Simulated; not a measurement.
## Ab initio melt-quench of B22.5Ba6.7O60.7Si10.1 (178 atoms)

Aim: cool B22.5Ba6.7O60.7Si10.1 (178 atoms) from the melt with forces from DFT, and see what structure freezes in.

Calculated with an electronic-structure code; Kohn-Sham DFT, PBE, PAW (set soft_2), plane waves.

**Experiments to compare with.** The density of a barium borosilicate glass specimen was measured at room temperature (“Radial Distribution Study of Vitreous Barium Borosilicate”, 1963, PMC5324957): density 3.35 g/cm³; nearest Si–O distance 1.6 Å (by X-ray diffraction, RDF); nearest Ba–O distance 2.8 Å (by X-ray diffraction, RDF); nearest Ba–Ba distance 4.7 Å (by X-ray diffraction, RDF); number of O about Si 4.3 (by X-ray diffraction, RDF peak area).

### Step 1. The structure

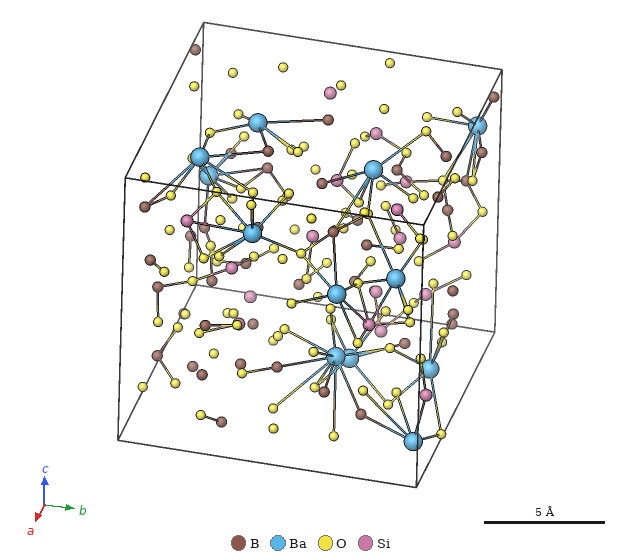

Start, viewed slightly off an axis; boron brown, barium blue, oxygen yellow, silicon pink. Bonds to atoms that aren't drawn are left out. Some periodic images of atoms are drawn too.

The cell holds 178 atoms: 40 B, 12 Ba, 108 O and 18 Si. Its edges and angles: a = 12.883 Å, b = 12.883 Å, c = 12.883 Å, α = 90.0°, β = 90.0°, γ = 90.0°. 178 atoms (40 B, 12 Ba, 108 O, 18 Si) packed at random in a cube at 3.35 g/cm³ and pushed apart as soft spheres, cations and anions kept from their own kind; a start for melting by ab initio MD, not an equilibrated structure. The starting density is a measured one.

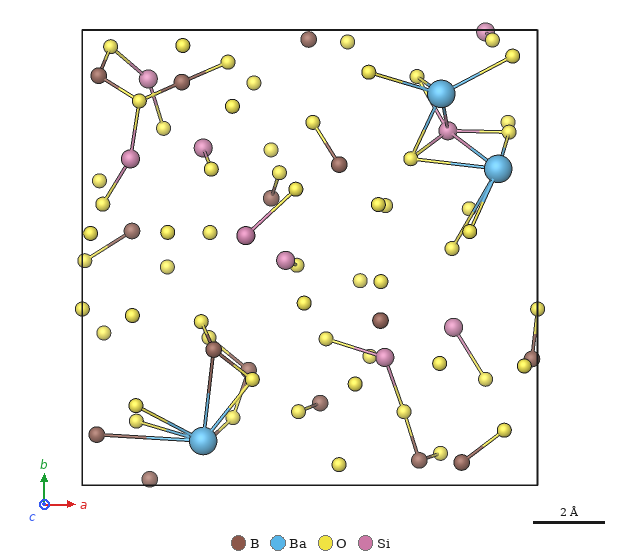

A slice 6 Å thick through the middle of the cell. Bonds to atoms that aren't drawn are left out.

Limits known from the start: Sampling is at Γ alone, for a cell whose shortest periodic width is 13 Å. No spin–orbit coupling is included, so levels derived from the heavy atoms are approximate.

### Step 2. Single point at the start

A single point comes first, to see the forces before anything moves.

input.yaml reads:

```yaml
crystal:
  lattice:
    - [12.8831, 0.0, 0.0]
    - [0.0, 12.8831, 0.0]
    - [0.0, 0.0, 12.8831]
  atoms:
    - { symbol: B, position: [0.79353, 0.0172, 0.76965] }
    - { symbol: B, position: [0.32389, 0.7809, 0.10943] }
    - { symbol: B, position: [0.80531, 0.76026, 0.12066] }
    - { symbol: B, position: [0.10732, 0.00133, 0.95934] }
    - { symbol: B, position: [0.76338, 0.64085, 0.76929] }
    - { symbol: B, position: [0.83346, 0.05025, 0.59692] }
    - { symbol: B, position: [0.51944, 0.53824, 0.7905] }
    - { symbol: B, position: [0.21698, 0.99364, 0.81192] }
    - { symbol: B, position: [0.41511, 0.63059, 0.37235] }
    - { symbol: B, position: [0.37418, 0.28534, 0.12396] }
    - { symbol: B, position: [0.53176, 0.12707, 0.02691] }
    - { symbol: B, position: [0.74034, 0.05481, 0.44053] }
    - { symbol: B, position: [0.04342, 0.86712, 0.03254] }
    - { symbol: B, position: [0.3329, 0.94232, 0.25593] }
    - { symbol: B, position: [0.03198, 0.11146, 0.53994] }
    - { symbol: B, position: [0.14832, 0.01338, 0.27661] }
    - { symbol: B, position: [0.82196, 0.48017, 0.26019] }
    - { symbol: B, position: [0.26592, 0.0879, 0.39129] }
    - { symbol: B, position: [0.49737, 0.97929, 0.4481] }
    - { symbol: B, position: [0.98771, 0.2776, 0.48016] }
    - { symbol: B, position: [0.21892, 0.88565, 0.57363] }
    - { symbol: B, position: [0.70107, 0.04948, 0.1541] }
    - { symbol: B, position: [0.386, 0.52017, 0.95075] }
    - { symbol: B, position: [0.94176, 0.26055, 0.26207] }
    - { symbol: B, position: [0.69891, 0.32788, 0.17125] }
    - { symbol: B, position: [0.91347, 0.66221, 0.25232] }
    - { symbol: B, position: [0.03624, 0.89976, 0.5799] }
    - { symbol: B, position: [0.36544, 0.2531, 0.34347] }
    - { symbol: B, position: [0.23934, 0.40172, 0.21606] }
    - { symbol: B, position: [0.82599, 0.30089, 0.02098] }
    - { symbol: B, position: [0.67415, 0.39399, 0.97935] }
    - { symbol: B, position: [0.28741, 0.03277, 0.06629] }
    [... 140 atom lines left out ...]
    - { symbol: Si, position: [0.12507, 0.61702, 0.76143] }
    - { symbol: Si, position: [0.80325, 0.77874, 0.46416] }
    - { symbol: Si, position: [0.12041, 0.79573, 0.17843] }
    - { symbol: Si, position: [0.88605, 0.99582, 0.28386] }
    - { symbol: Si, position: [0.1508, 0.65748, 0.03134] }
    - { symbol: Si, position: [0.78939, 0.85836, 0.90831] }
kpoints:
  mp_grid: { grid: [1, 1, 1] }
hamiltonian:
  xc: pbe
scf:
  occupations: { method: fermi_dirac, width: 0.241 }
output:
  forces: true
```

On the command line:

```console
$ dft run input.yaml --threads 32 --pin off --max-ram 92160MiB --backend cuda --events-out ev --progress --plain --runs-dir out --max-vram 78GiB
```

Numbers of over 12 decimals in the logs are rounded to 6 here.

The program printed:

```text
band count auto-derived: 693 (N_el = 960.0; filled up to band 480; 658 by the electrons, moments and atoms)
Engine: dft, aarch64-unknown-linux-gnu
Pseudopotentials: kind: paw
Pseudopotential: B, paw, valence charge 3, recommended cutoff 420 eV (normal), B.paw
Pseudopotential: Ba, paw, valence charge 10, recommended cutoff 420 eV (normal), Ba.paw
Pseudopotential: O, paw, valence charge 6, recommended cutoff 420 eV (normal), O.paw
Pseudopotential: Si, paw, valence charge 4, recommended cutoff 420 eV (normal), Si.paw
[... 5 lines on functional and potentials left out ...]
device memory: the entry about to start is reckoned to put 5.9 GiB on a device that reports 176.0 GiB free (of which the cap on the GPU budget leaves the run 78.0 GiB)
GPU FFT provider: cuFFT
GPU libraries: cuBLAS 13.8.1, cuFFT 12.4.0, cuSOLVER 12.3.2
GPU matrix products: emulated (plane waves: as basis.precision tells), large ones in fixed point in workspaces of 1.00 GiB
Crystal: 178 atoms, lattice volume = 2138.263 Å³
Basis set: ecut = 420 eV, 41851 PW (Γ), exchange–correlation on 180×180×180 points (8 copies of the dense FFT grid, shifted against one another)
Bands: 693, of which v1, the nominal top of the filled ones, is band 480 counted from 1 (479 counted from 0)
Symmetry: 1 space group operations
Space group: P1 (ITA 1), of the structure as read, at distance tolerance 1.3e-4 Å
k-points: 1
[... 9 lines on functional and potentials left out ...]
Initial density: superposition of atomic densities (neutral atoms: chi_scale 0, normalization atom), corrected by the library's trained network
Initial wavefunctions: pseudopotential atomic-orbital guess
GPU buffer pool allocated for 729000 grid points (all kernels)
GPU transforms: local potential and band sums: pruned to the plane-wave sphere, on 90×90×90
Functional: x = pbe(κ = 0.804, μ = 0.219515), c = pbe(β = 0.066725)
SCF iter   1: F=—  HF=-150080.070769 eV  |F-HF|=—  |Δ(HF+E_count)|=         —  Δρ=2.63e-2  dr2=3.93e1  ethr=1.77e-3  ⟨swp⟩=6.0  Hψ=3117  notcnv=0  defer=25
preconditioner: auto → LDOS  [metal: Δε(μ)=0.022 eV  Ē_g=11.736 eV  σ=0.241 eV  W_gap=0.02  n_scr=460 (ndim 8)  ℏωp=24.7 eV  f_vac=0.022  D(μ)=99.77/eV (n_scr^D=894)  β→1.0]
SCF iter   2: F=—  HF=-150078.520108 eV  |F-HF|=—  |Δ(HF+E_count)|=    1.55e0  Δρ=8.52e-3  dr2=1.22e0  ethr=1.77e-3  ⟨swp⟩=2.0  Hψ=879  notcnv=0  defer=32
SCF iter   3: F=—  HF=-150078.534152 eV  |F-HF|=—  |Δ(HF+E_count)|=   1.40e-2  Δρ=3.42e-3  dr2=3.25e-1  ethr=1.27e-4  ⟨swp⟩=2.0  Hψ=1196  notcnv=0  defer=32
SCF iter   4: F=—  HF=-150078.489526 eV  |F-HF|=—  |Δ(HF+E_count)|=   4.46e-2  Δρ=1.30e-3  dr2=4.24e-2  ethr=3.39e-5  ⟨swp⟩=3.0  Hψ=1188  notcnv=0  defer=32
SCF iter   5: F=—  HF=-150078.485931 eV  |F-HF|=—  |Δ(HF+E_count)|=   3.59e-3  Δρ=4.10e-4  dr2=5.73e-3  ethr=4.42e-6  ⟨swp⟩=1.0  Hψ=658  notcnv=0  defer=32
SCF iter   6: F=—  HF=-150078.486048 eV  |F-HF|=—  |Δ(HF+E_count)|=   1.17e-4  Δρ=1.37e-4  dr2=5.48e-4  ethr=5.97e-7  ⟨swp⟩=2.0  Hψ=812  notcnv=0  defer=32
SCF iter   7: F=—  HF=-150078.487378 eV  |F-HF|=—  |Δ(HF+E_count)|=   1.33e-3  Δρ=4.76e-5  dr2=6.16e-5  ethr=5.70e-8  ⟨swp⟩=2.0  Hψ=1025  notcnv=0  defer=29
SCF iter   8: F=—  HF=-150078.487377 eV  |F-HF|=—  |Δ(HF+E_count)|=   5.19e-7  Δρ=1.52e-5  dr2=6.19e-6  ethr=6.41e-9  ⟨swp⟩=2.0  Hψ=1029  notcnv=0  defer=29
SCF iter   9: F=-150078.487377 eV  HF=-150078.487377 eV  |F-HF|=6.37e-7  |Δ(HF+E_count)|=   1.08e-7  Δρ=5.53e-6  dr2=8.47e-7  ethr=1.04e-10  ⟨swp⟩=4.0  Hψ=2177  notcnv=0
SCF 1 converged in 9 iterations: F = -150078.487377 eV  dr2 = 8.47e-7
  greatest PAW one-centre occupation: 0.959 electrons in one spin orbital (limit 2), on the Ba atom at site 40 (counted from 0), in its partial waves of l = 0
SCF converged after 9 iterations
Free energy (F): -150078.487377 eV
Harris-Foulkes:  -150078.487377 eV  (|F-HF|=6.37e-7)
Internal energy: -150059.969845 eV  (E = F + TS)
E sigma→0 (E₀):  -150069.228611 eV
Entropy (-TS):   -18.517532 eV (-104.031 meV/atom)
Fermi energy:    5.475915 eV
--- Per-component energies (eV) ---
  E_band       = -2276.409599
  E_kinetic    = 22861.545990
  E_local      = -47118.963043  (includes V_loc(G=0)·N_el)
  E_nonlocal   = 6818.182609
  E_hartree    = 16638.808144
  E_xc         = -12018.825804
  E_vxc        = -13840.389038  (∫ρ·V_xc dr)
  E_paw        = -92011.508178  (= ΣΔE_a)
  E_vpaw       = -4274.640339  (= ΣTr[D̂ρ^β])
  E_aug_tail   = 0.248149  (compensation charges beyond the density's cutoff)
  E_ewald      = -45229.457711
  E_smearing   = -18.517532  (= −TS)
  E_closure    = -0.000000  (closes the sum)
  Σ components = -150078.487377   (vs F -150078.487377, Δ=0.00e0)
--- Forces (eV/Å), atoms counted from 1 ---
[... 178 lines of forces left out ...]
  max |Σ_I F_I| component: 8.15e-4 eV/Å
```

Elapsed: 1.8 s, on 1 × NVIDIA GB200 with 32 threads of Arm Neoverse V2, shared host; peak memory 1.4 GiB.

That memory is the host's; the program planned up to 5.9 GiB on the GPU. Forces of this run were stored rounded, and per-atom blocks of the log weren't kept.

Numbers from this run:

* free energy: -150078.4874 eV
* free energy per atom: -843.1376 eV/atom
* SCF cycles: 9
* r.m.s. force component: 2.447 eV/Å
* longest force: 8.364 eV/Å
* Fermi energy: 5.476 eV

The r.m.s. force component of 2.4 eV/Å sets the starting point.

Length of the force by element:

```tsv
element	coordination	atoms	mean length of the force (eV/Å)	spread	least	most
B	all	40	4.55	1.60	1.43	7.66
Ba	all	12	3.60	1.94	0.875	7.34
O	all	108	3.67	1.72	0.291	8.36
Si	all	18	3.62	1.80	0.933	6.85
```

### Step 3. Melting at 2800 K

The random start is held at a high temperature, to make it forget its packing.

Edit input.yaml of step 2 so:

```diff
@@ -15 +15,8 @@
   forces: true
+md:
+  timestep: 1.5
+  n_steps: 290
+  ensemble: nvt_langevin
+  temperature: 2800
+  initial_velocities: maxwell_boltzmann
+  seed: 7234
```

The program printed:

```text
Warning: md: disabling space-group detection — thermal motion breaks the input geometry's symmetry, so no spatial operation reduces the k-mesh or symmetrises the density; time reversal is kept, so that k and −k are solved as one point where they differ and the mesh holds both, and exact exchange and, on two spinor components, a DFT+U term hold to it where the run has them: [...]
[...]
Crystal: 178 atoms, lattice volume = 2138.263 Å³
Basis set: ecut = 420 eV, 41851 PW (Γ), exchange–correlation on 180×180×180 points (8 copies of the dense FFT grid, shifted against one another)
Bands: 693, of which v1, the nominal top of the filled ones, is band 480 counted from 1 (479 counted from 0)
Symmetry: 1 space group operations
k-points: 1
[...]
SCF iter   1: F=—  HF=-150080.070781 eV  |F-HF|=—  |Δ(HF+E_count)|=         —  Δρ=2.63e-2  dr2=3.93e1  ethr=1.77e-3  ⟨swp⟩=6.0  Hψ=3117  notcnv=0  defer=25
[...]
SCF iter   2: F=—  HF=-150078.520102 eV  |F-HF|=—  |Δ(HF+E_count)|=    1.55e0  Δρ=8.52e-3  dr2=1.22e0  ethr=1.77e-3  ⟨swp⟩=2.0  Hψ=879  notcnv=0  defer=32
[...]
SCF iter  11: F=-150078.487377 eV  HF=-150078.487377 eV  |F-HF|=9.20e-9  |Δ(HF+E_count)|=  6.69e-10  Δρ=7.28e-7  dr2=1.37e-8  ethr=1.04e-11  ⟨swp⟩=4.0  Hψ=1690  notcnv=0
SCF 1 converged in 11 iterations: F = -150078.487377 eV  dr2 = 1.37e-8
[...]
md step     0: t =     0.00 fs  T =  2784.3 K  F+E_penalty+E_count = -150078.48737749 eV  E_kin = 64.061255 eV  (11 SCF iters)
[... from here on, the SCF cycles and remarks between the steps are left out ...]
md step    15: t =    22.50 fs  T =  7803.0 K  F+E_penalty+E_count = -150226.06320986 eV  E_kin = 179.534159 eV  (16 SCF iters)
md step    33: t =    49.50 fs  T =  6168.7 K  F+E_penalty+E_count = -150240.56080998 eV  E_kin = 141.932092 eV  (15 SCF iters)
md step    51: t =    76.50 fs  T =  5849.4 K  F+E_penalty+E_count = -150273.07498623 eV  E_kin = 134.584114 eV  (15 SCF iters)
md step    69: t =   103.50 fs  T =  5640.5 K  F+E_penalty+E_count = -150301.70307552 eV  E_kin = 129.779227 eV  (13 SCF iters)
md step    87: t =   130.50 fs  T =  5686.9 K  F+E_penalty+E_count = -150328.10557704 eV  E_kin = 130.846665 eV  (16 SCF iters)
md step   105: t =   157.50 fs  T =  5035.9 K  F+E_penalty+E_count = -150344.35592540 eV  E_kin = 115.868542 eV  (13 SCF iters)
md step   123: t =   184.50 fs  T =  4550.2 K  F+E_penalty+E_count = -150360.09719220 eV  E_kin = 104.691280 eV  (13 SCF iters)
md step   141: t =   211.50 fs  T =  4321.4 K  F+E_penalty+E_count = -150374.82363806 eV  E_kin = 99.426843 eV  (13 SCF iters)
md step   159: t =   238.50 fs  T =  3849.7 K  F+E_penalty+E_count = -150380.24549836 eV  E_kin = 88.575350 eV  (12 SCF iters)
md step   177: t =   265.50 fs  T =  3735.0 K  F+E_penalty+E_count = -150393.89367826 eV  E_kin = 85.935356 eV  (12 SCF iters)
md step   195: t =   292.50 fs  T =  3612.9 K  F+E_penalty+E_count = -150406.46370272 eV  E_kin = 83.127579 eV  (12 SCF iters)
md step   213: t =   319.50 fs  T =  3394.8 K  F+E_penalty+E_count = -150407.76695762 eV  E_kin = 78.109456 eV  (13 SCF iters)
md step   228: t =   342.00 fs  T =  3210.9 K  F+E_penalty+E_count = -150415.26734397 eV  E_kin = 73.877261 eV  (11 SCF iters)
md step   231: t =   346.50 fs  T =  3243.9 K  F+E_penalty+E_count = -150416.10441621 eV  E_kin = 74.636894 eV  (12 SCF iters)
md step   234: t =   351.00 fs  T =  3281.3 K  F+E_penalty+E_count = -150417.63909692 eV  E_kin = 75.498153 eV  (12 SCF iters)
md step   237: t =   355.50 fs  T =  3350.5 K  F+E_penalty+E_count = -150420.99389857 eV  E_kin = 77.089017 eV  (10 SCF iters)
md step   240: t =   360.00 fs  T =  3184.5 K  F+E_penalty+E_count = -150416.75087408 eV  E_kin = 73.268803 eV  (13 SCF iters)
md step   243: t =   364.50 fs  T =  3230.7 K  F+E_penalty+E_count = -150417.62181239 eV  E_kin = 74.332512 eV  (10 SCF iters)
md step   246: t =   369.00 fs  T =  3283.7 K  F+E_penalty+E_count = -150419.95620742 eV  E_kin = 75.552724 eV  (11 SCF iters)
md step   249: t =   373.50 fs  T =  3145.0 K  F+E_penalty+E_count = -150417.59015379 eV  E_kin = 72.360349 eV  (12 SCF iters)
md step   252: t =   378.00 fs  T =  3142.0 K  F+E_penalty+E_count = -150418.22560989 eV  E_kin = 72.291490 eV  (12 SCF iters)
md step   255: t =   382.50 fs  T =  3191.1 K  F+E_penalty+E_count = -150419.81199526 eV  E_kin = 73.421847 eV  (11 SCF iters)
md step   258: t =   387.00 fs  T =  3355.6 K  F+E_penalty+E_count = -150424.07756236 eV  E_kin = 77.207116 eV  (14 SCF iters)
[...]
md step   273: t =   409.50 fs  T =  3274.8 K  F+E_penalty+E_count = -150431.82307071 eV  E_kin = 75.347110 eV  (11 SCF iters)
md step   276: t =   414.00 fs  T =  3012.9 K  F+E_penalty+E_count = -150428.46172826 eV  E_kin = 69.322391 eV  (12 SCF iters)
md step   279: t =   418.50 fs  T =  2916.6 K  F+E_penalty+E_count = -150428.58974749 eV  E_kin = 67.106779 eV  (11 SCF iters)
md step   282: t =   423.00 fs  T =  3330.5 K  F+E_penalty+E_count = -150437.24800271 eV  E_kin = 76.628296 eV  (11 SCF iters)
md step   285: t =   427.50 fs  T =  3380.5 K  F+E_penalty+E_count = -150437.23117696 eV  E_kin = 77.779125 eV  (10 SCF iters)
md step   288: t =   432.00 fs  T =  3120.0 K  F+E_penalty+E_count = -150434.01826279 eV  E_kin = 71.784787 eV  (11 SCF iters)
md step   289: t =   433.50 fs  T =  3165.0 K  F+E_penalty+E_count = -150435.08645258 eV  E_kin = 72.821923 eV  (13 SCF iters)
md step   290: t =   435.00 fs  T =  3159.3 K  F+E_penalty+E_count = -150436.83562582 eV  E_kin = 72.689434 eV  (13 SCF iters)
SCF converged after 13 iterations
Free energy (F): -150436.835626 eV
[...]
Internal energy: -150435.073904 eV  (E = F + TS)
E sigma→0 (E₀):  -150435.954765 eV
Entropy (-TS):   -1.761722 eV (-9.897 meV/atom)
Fermi energy:    6.183462 eV
[...]
--- Forces (eV/Å), atoms counted from 1 ---
[... 178 lines of forces left out ...]
  max |Σ_I F_I| component: 7.71e-5 eV/Å
--- MD trajectory: 290 steps, t = 0.0 → 435.0 fs ---
  final state: T = 3159.3 K   F+E_penalty+E_count = -150436.83562582 eV   E_kin = 72.689434 eV
```

Wall time 4.7 min (1 × NVIDIA GB200 with 32 threads); peak memory 1.5 GiB.

That memory is the host's.

The program notes that it switched symmetry off.

Rows from the run:

```tsv
time (fs)	T (K)	potential (meV/atom)
0.0	2784	0.0
31.5	6727	-774.4
58.5	6604	-1014.8
90.0	5332	-1137.9
117.0	5308	-1268.6
148.5	5461	-1478.5
175.5	4629	-1536.1
207.0	4437	-1669.0
234.0	3783	-1695.0
265.5	3735	-1771.9
289.5	3569	-1825.3
319.5	3395	-1849.9
346.5	3244	-1896.7
378.0	3142	-1908.6
405.0	3331	-1989.3
435.0	3159	-2013.2
```

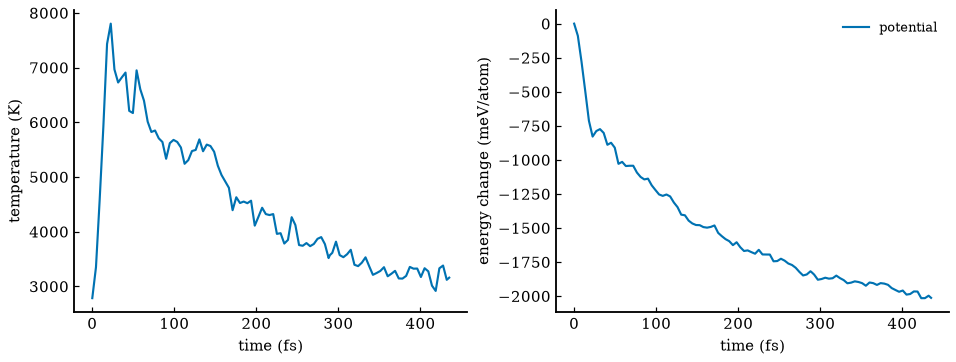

Temperature and energies against time.

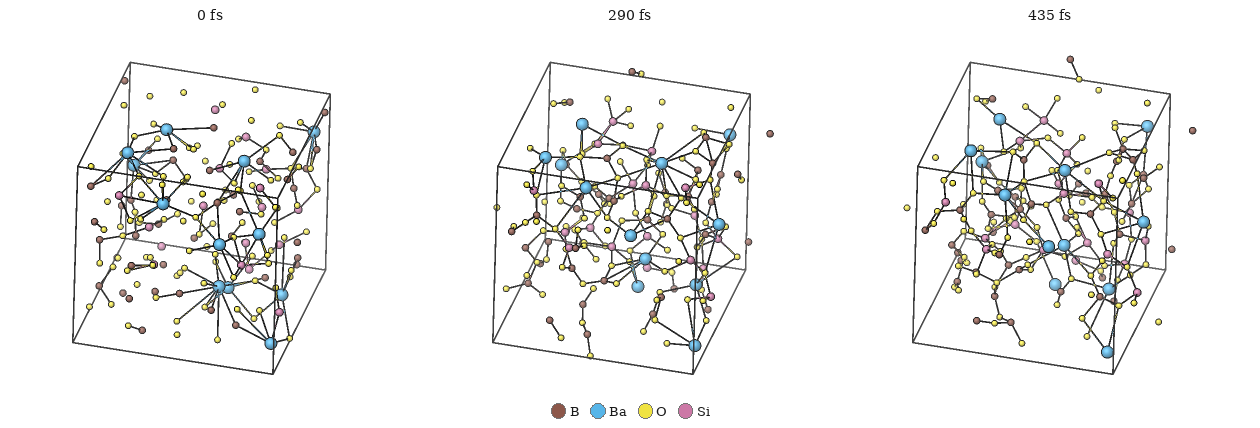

3 frames of the run. Bonds to atoms that aren't drawn are left out.

Mean square displacement from the first frame to the last: B 6.0 Å², Ba 2.6 Å², O 5.2 Å², Si 4.9 Å².

Table of mean square displacement by time lag:

```tsv
time lag (fs)	B (Å²)	Ba (Å²)	O (Å²)	Si (Å²)
1.5	0.00250	1.8e-4	0.00153	9.9e-4
19.5	0.243	0.0285	0.190	0.132
37.5	0.504	0.0984	0.464	0.351
64.5	0.796	0.257	0.842	0.706
82.5	1.02	0.385	1.07	0.923
100.5	1.23	0.522	1.29	1.12
118.5	1.43	0.661	1.52	1.31
136.5	1.63	0.797	1.74	1.47
154.5	1.82	0.925	1.96	1.61
181.5	2.12	1.10	2.28	1.84
199.5	2.33	1.22	2.49	2.03
217.5	2.54	1.32	2.69	2.25
```

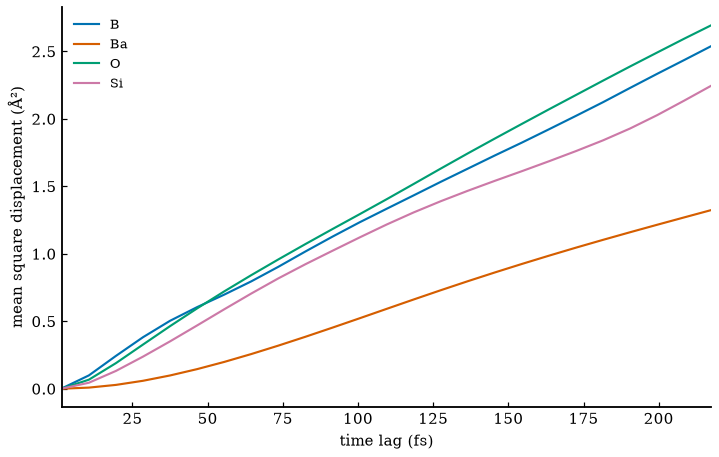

Mean square displacement against time lag.

Over the second half of 435 fs the temperature averages 3521 K, falling from about 3923 to 3225 K (means over the first and last quarter of that half). From first frame to last B has the largest mean square displacement, 6.0 Å² at the end; the farthest move is 5.10 Å. By the end of the lags followed (0.22 ps), the least mobile element has a mean square displacement of 1.3 Å², too little over such short lags to show that the memory of the start is lost. The mean temperature of 3521 K lies well off the 2800 K of the input, so the thermostat hasn't yet brought the run to equilibrium. The run spans 0.43 ps, too short for its means to be equilibrium values.

(Continued in part 2 of 7.)

[Logs are printed without paths, hosts, clocks, repeated set-up lines and the standing remarks that a program may print on its own settings, such as how far it seeks lower states.]

[Hosts, paths, dates, database ids (printed as entryN), source tags and the programs' standing remarks are cut or masked in the printed files.]
